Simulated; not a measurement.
# Single-point calculation of SiC

SiC (P2₁, 8 atoms in the cell), computed with DFT LDA, scalar-relativistic, plane waves, PAW, PAW set soft_1, no spin polarisation.

The structure derives from an entry of the Crystallography Open Database. Figures and captions count atoms from 1; the log counts them from 0 in places.

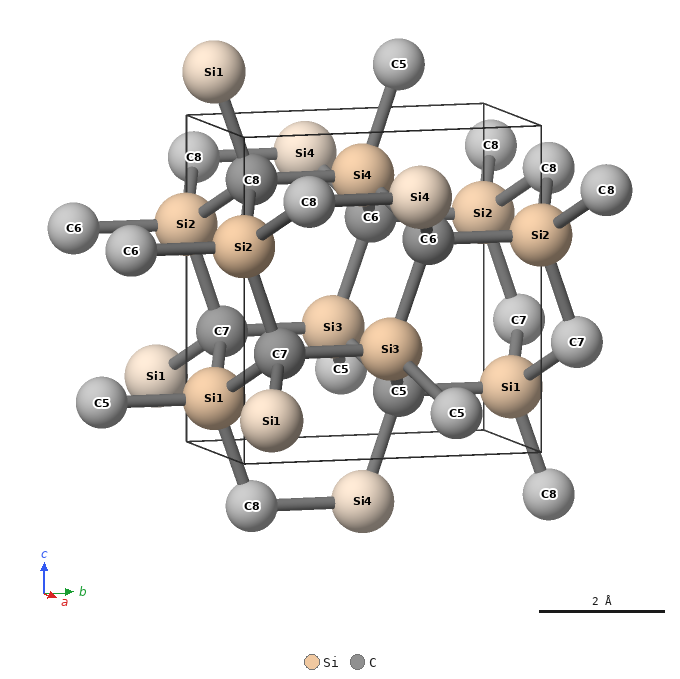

**Figure 1.** The structure (ball-and-stick view of the cell of the calculation, seen slightly off an axis; neighbours outside the cell are drawn fainter; atoms are numbered from 1 in the order of the input). An atom can appear more than once, as a periodic image. Near neighbours in the periodic cell (some may lie outside the picture): Si has 4 C at 1.87 to 1.89 Å; C has 4 Si at 1.87 to 1.89 Å.

## Input file
```yaml
crystal:
  lattice:
    - [-3.0561890844, 0.0, 0.0]
    - [0.0, 0.0, -5.0161734138]
    - [0.0, -5.2934747717, 0.0]
  atoms:
    - { symbol: Si, position: [0.49891679, 0.9953958738, 0.1666666667] }
    - { symbol: Si, position: [0.0123356242, 0.9953958738, 0.6666666667] }
    - { symbol: Si, position: [-0.0123356242, 0.4953958738, 0.3333333333] }
    - { symbol: Si, position: [0.50108321, 0.4953958738, 0.8333333333] }
    - { symbol: C, position: [0.4887909715, 0.6196041262, 0.1666666667] }
    - { symbol: C, position: [0.0009057485, 0.6196041262, 0.6666666667] }
    - { symbol: C, position: [-0.0009057485, 0.1196041262, 0.3333333333] }
    - { symbol: C, position: [0.5112090285, 0.1196041262, 0.8333333333] }
basis:
  ecutwfc: 520.0
kpoints:
  mp_grid: { grid: [10, 6, 6] }
hamiltonian:
  xc: lda
  pseudopotentials: { kind: paw, paw: { folder: soft_1 } }
scf:
  occupations: { method: gaussian, width: 0.05 }
output:
  forces: true
  stress: true
  eigenvalues: true
  write_density: true
  write_potential: true
  elf: true
  volumetric_format: npy
```

Hardware: 2 threads of Arm Neoverse V1, 24 GiB of memory available, shared host.

Launched with:
```bash
dft run input.yaml --threads 2 --pin off --max-ram 4096MiB --backend cpu --events-out ev --progress --plain --runs-dir out
```

## Log
```
Warning: [file] the record states the generating functional pbe (its physics header spells it `PBE`), which answers neither for hamiltonian.xc's functional nor for the lda family's — results may be inconsistent (PPs are generated against a specific XC)
Warning: [file] the record states the generating functional pbe (its physics header spells it `PBE`), which answers neither for hamiltonian.xc's functional nor for the lda family's — results may be inconsistent (PPs are generated against a specific XC)
Engine: dft, aarch64-unknown-linux-gnu
Pseudopotentials: kind: paw
Pseudopotential: Si, paw, valence charge 4, recommended cutoff 420 eV (normal), [file]
Pseudopotential: C, paw, valence charge 4, recommended cutoff 420 eV (normal), [file]
Functional definition: SPW92
  exchange = slater_x
  correlation = pw_c
Crystal: 8 atoms, lattice volume = 81.151 Å³
Basis set: ecut = 520 eV, 2187 PW (Γ)
Bands: 24, of which v1, the nominal top of the filled ones, is band 16 counted from 1 (15 counted from 0)
Symmetry: 2 space group operations
Space group: P21 (ITA 4), of the structure as read, at distance tolerance 4.3e-5 Å
k-points: 128 of 360 (time reversal used)
Non-local potential: Si, projectors of the file, l = 0: 2, l = 1: 2, l = 2: 1
Non-local potential: C, projectors of the file, l = 0: 2, l = 1: 2, l = 2: 1
PAW form: soft (Blöchl's): semilocal exchange-correlation on the pseudo side does not see the compensation charge
PAW frozen core: Si, regenerated for the run's functional, and the local potential with it (the file was generated under x = pbe(κ = 0.804, μ = 0.2195149727645171), c = pbe(β = 0.06672455060314922))
PAW frozen core: C, regenerated for the run's functional, and the local potential with it (the file was generated under x = pbe(κ = 0.804, μ = 0.2195149727645171), c = pbe(β = 0.06672455060314922))
PAW one-centre angular grid: Si, 110 points (default); XC on 64 Gauss nodes
PAW one-centre angular grid: C, 110 points (default); XC on 64 Gauss nodes
Initial density: superposition of atomic densities (chi_scale 0.1, normalization cell, long waves kept (reshape's long-wave potential 0.00 eV rms))
Initial wavefunctions: pseudopotential atomic-orbital guess
Functional: x = slater, c = lda
SCF iter   1: F=—  HF=-3415.214537 eV  |F-HF|=—  |Δ(HF+E_count)|=         —  Δρ=1.42e-1  dr2=1.96e1  ethr=3.10e-3  ⟨swp⟩=6.4  Hψ=17625  notcnv=0  defer=7
preconditioner: auto → none  [insulator: Δε(μ)=4.406 eV  Ē_g=12.879 eV  σ=0.050 eV  W_gap=1.00  n_scr=10 (ndim 8)  ℏωp=23.3 eV  f_vac=0.000  D(μ)=0.00/eV (n_scr^D=0)  ε∞_Penn≈4.3]
SCF iter   2: F=—  HF=-3409.217913 eV  |F-HF|=—  |Δ(HF+E_count)|=    6.00e0  Δρ=5.01e-2  dr2=1.31e0  ethr=3.10e-3  ⟨swp⟩=4.1  Hψ=8941  notcnv=0  defer=411
SCF iter   3: F=—  HF=-3408.833289 eV  |F-HF|=—  |Δ(HF+E_count)|=   3.85e-1  Δρ=1.87e-2  dr2=1.48e-1  ethr=3.10e-3  ⟨swp⟩=2.3  Hψ=5917  notcnv=0  defer=414
SCF iter   4: F=—  HF=-3408.799862 eV  |F-HF|=—  |Δ(HF+E_count)|=   3.34e-2  Δρ=1.50e-3  dr2=9.72e-4  ethr=4.63e-4  ⟨swp⟩=2.4  Hψ=3936  notcnv=0  defer=414
SCF iter   5: F=—  HF=-3408.800107 eV  |F-HF|=—  |Δ(HF+E_count)|=   2.45e-4  Δρ=1.76e-4  dr2=9.74e-6  ethr=3.04e-6  ⟨swp⟩=2.3  Hψ=4686  notcnv=0  defer=414
SCF iter   6: F=—  HF=-3408.800112 eV  |F-HF|=—  |Δ(HF+E_count)|=   4.59e-6  Δρ=8.33e-5  dr2=1.13e-5  ethr=3.04e-8  ⟨swp⟩=2.7  Hψ=5876  notcnv=0  defer=414
SCF iter   7: F=—  HF=-3408.800109 eV  |F-HF|=—  |Δ(HF+E_count)|=   2.60e-6  Δρ=2.69e-5  dr2=1.12e-6  ethr=3.04e-8  ⟨swp⟩=2.5  Hψ=5016  notcnv=0  defer=414
SCF iter   8: F=-3408.800109 eV  HF=-3408.800109 eV  |F-HF|=2.13e-8  |Δ(HF+E_count)|=   2.80e-7  Δρ=4.62e-6  dr2=2.73e-8  ethr=3.13e-10  ⟨swp⟩=16.6  Hψ=26926  notcnv=0
SCF 1 converged in 8 iterations: F = -3408.800109 eV  dr2 = 2.73e-8
  greatest PAW one-centre occupation: 0.642 electrons in one spin orbital (limit 2), on the C atom at site 7 (counted from 0), in its partial waves of l = 0
```

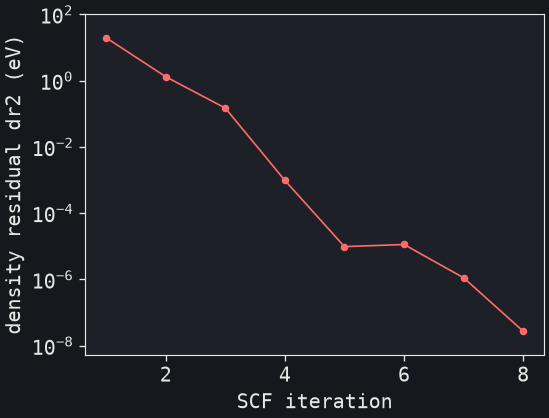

**Figure 2.** Convergence of the self-consistent field: density residual dr2 against the SCF iteration. The residual falls almost steadily, with no more than small rises.

```
SCF converged after 8 iterations
Free energy (F): -3408.800109 eV
Harris-Foulkes:  -3408.800109 eV  (|F-HF|=2.13e-8)
Internal energy: -3408.800109 eV  (E = F + TS)
E sigma→0 (E₀):  -3408.800109 eV
Fermi energy:    10.744166 eV
--- Per-component energies (eV) ---
  E_band       = 114.617429
  E_kinetic    = 537.365173
  E_local      = -386.861759  (includes V_loc(G=0)·N_el)
  E_nonlocal   = 189.630292
  E_hartree    = 127.119460
  E_xc         = -420.952119
  E_vxc        = -436.647629  (∫ρ·V_xc dr)
  E_paw        = -2310.628316  (= ΣΔE_a)
  E_vpaw       = -43.106289  (= ΣTr[D̂ρ^β])
  E_aug_tail   = 0.000042  (compensation charges beyond the density's cutoff)
  E_ewald      = -1145.061536
  E_core_change = 0.588653  (= ΣΔE_core)
  E_smearing   = -0.000000  (= −TS)
  E_closure    = -0.000000  (closes the sum)
  Σ components = -3408.800109   (vs F -3408.800109, Δ=0.00e0)
--- Forces (eV/Å), atoms counted from 1 ---
  atom   1  Si    -0.02325452     0.00332920     0.00103008
  atom   2  Si     0.25960441     0.00488559     0.00043267
  atom   3  Si    -0.25960441    -0.00488559     0.00043267
  atom   4  Si     0.02325452    -0.00332920     0.00103008
  atom   5  C     -0.10106038     0.00441125    -0.00091102
  atom   6  C      0.00828608     0.00317069    -0.00054284
  atom   7  C     -0.00828608    -0.00317069    -0.00054284
  atom   8  C      0.10106038    -0.00441125    -0.00091102
  max |Σ_I F_I| component: 1.78e-5 eV/Å
--- Stress (GPa, compression-positive) ---
       -0.020852      -0.111796       0.000000
       -0.111796       0.039008       0.000000
        0.000000       0.000000      -0.029732
  P = ⅓ Tr σ = -0.0039 GPa (-0.039 kbar)
--- Band table (eV; the first three rows and the last of 128) ---
  k-point 0: bands = ["-5.9987", "-2.5724", "-2.3103", "-1.0931", "0.8104", "1.8442", "3.3165", "4.1270", "6.2642", "6.2879", "8.3102", "8.3166", "8.4402", "9.5288", "9.6070", "9.6763", "12.3691", "13.8080", "14.5572", "16.0283", "16.2488", "16.3762", "16.5971", "16.7673"]
  k-point 1: bands = ["-5.8759", "-3.1820", "-2.2048", "-0.7610", "0.9244", "1.7679", "3.6211", "4.0516", "6.3729", "6.8169", "7.6309", "8.0976", "8.5107", "9.1891", "9.4509", "9.5774", "12.5226", "13.9666", "14.9404", "15.8908", "16.4329", "16.5631", "16.6985", "16.8580"]
  k-point 2: bands = ["-5.5106", "-4.1101", "-1.8969", "-0.9007", "1.2579", "2.1404", "3.2999", "5.2853", "6.1234", "6.6543", "7.6116", "7.7742", "8.0879", "8.7258", "9.1640", "9.3564", "12.9681", "14.4868", "14.5131", "16.4722", "16.7830", "16.9280", "17.0313", "17.0928"]
  k-point 127: bands = ["-1.6775", "-1.6775", "-1.6636", "-1.6636", "1.2554", "1.2554", "1.2867", "1.2867", "7.1510", "7.1510", "7.1638", "7.1638", "7.2842", "7.2842", "7.3173", "7.3173", "12.8902", "12.8902", "12.9100", "12.9100", "14.8601", "14.8601", "14.9001", "14.9001"]
```

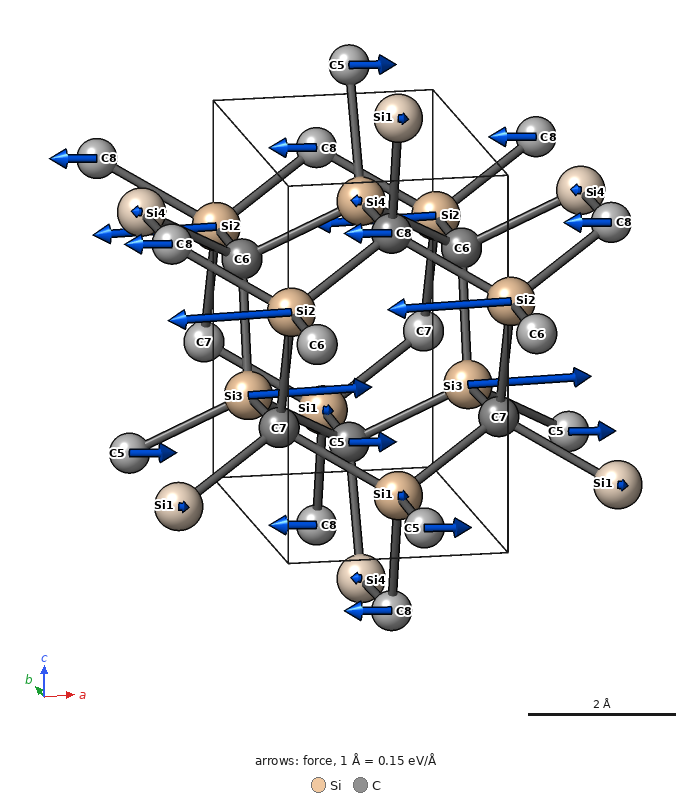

**Figure 3.** Forces on the atoms as blue arrows (ball-and-stick view of the cell of the calculation, seen slightly off an axis; neighbours outside the cell are drawn fainter; atoms are numbered from 1 in the order of the input); the smallest are left out. The largest act on Si2, Si3 (0.26 eV/Å); C5, C8 (0.10 eV/Å). The geometry is not a stationary point of this energy.

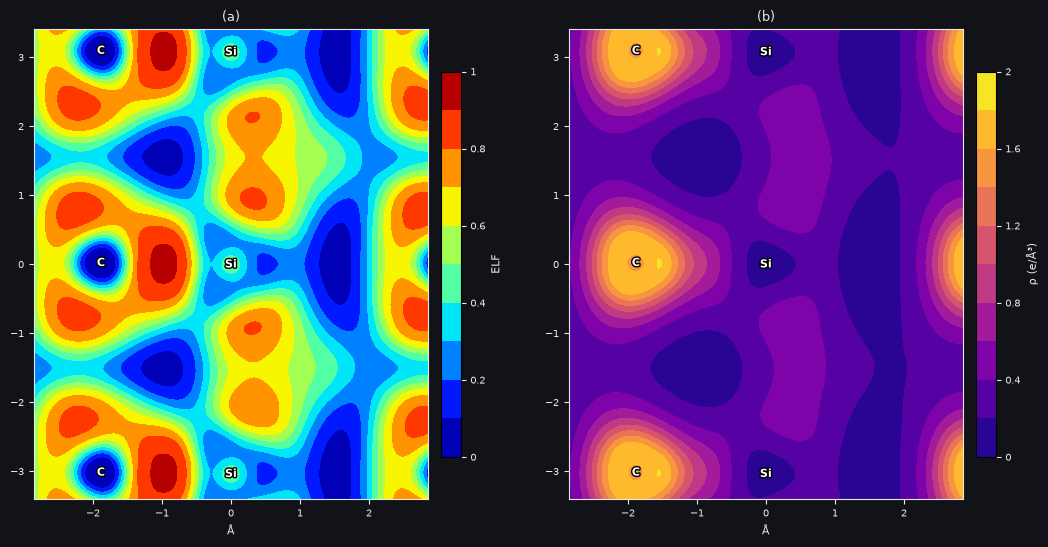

**Figure 4.** (a) ELF; (b) valence charge density (pseudo) on the (101) plane of the conventional cell. Atoms in the plane: Si and C. Si–C (1.89 Å): ρ is about 0.88 e/Å³ halfway; the ELF peaks at about 0.95 between the atoms, which marks localised, shared-pair bonding. Away from the nuclei the density in this plane falls to 0.09 e/Å³ at its lowest. Core electrons are frozen (PAW), so the fields are smoothed inside the atomic spheres.

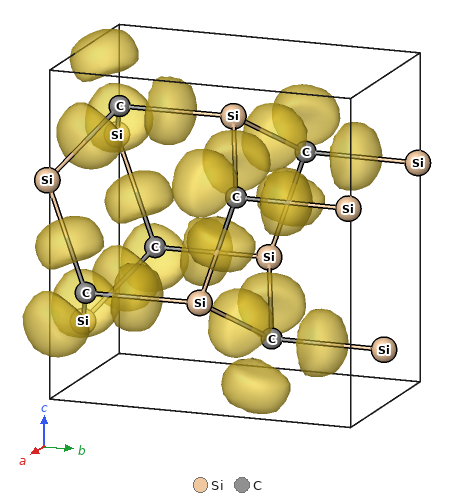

**Figure 5.** Isosurface of the ELF at 0.8 (yellow), seen slightly off an axis. Core shells and regions of very low density are left out. Sticks mark near contacts. The outline is the cell set on symmetry axes. Along the contacts the grid gives the following. Si–C (1.87 Å): the ELF peaks at about 0.95 between the atoms (localised, shared-pair bonding).

## Key numbers

| quantity | value |
| --- | --- |
| outcome | converged |
| space group (tolerance 0.01 Å) | P2₁ (4) |
| electrons treated | 32 |
| free energy | −3408.8001 eV |
| Fermi energy | 10.744 eV |
| gap on the k-point mesh | 2.14 eV |
| pressure | 0.00 GPa |
| largest force (length of the vector) | 0.260 eV/Å |
| wall time | 26 s (CPU time 52 s) |
| peak memory | 0.51 GiB |

## Remarks

The program warns: the PAW datasets were made with another functional.
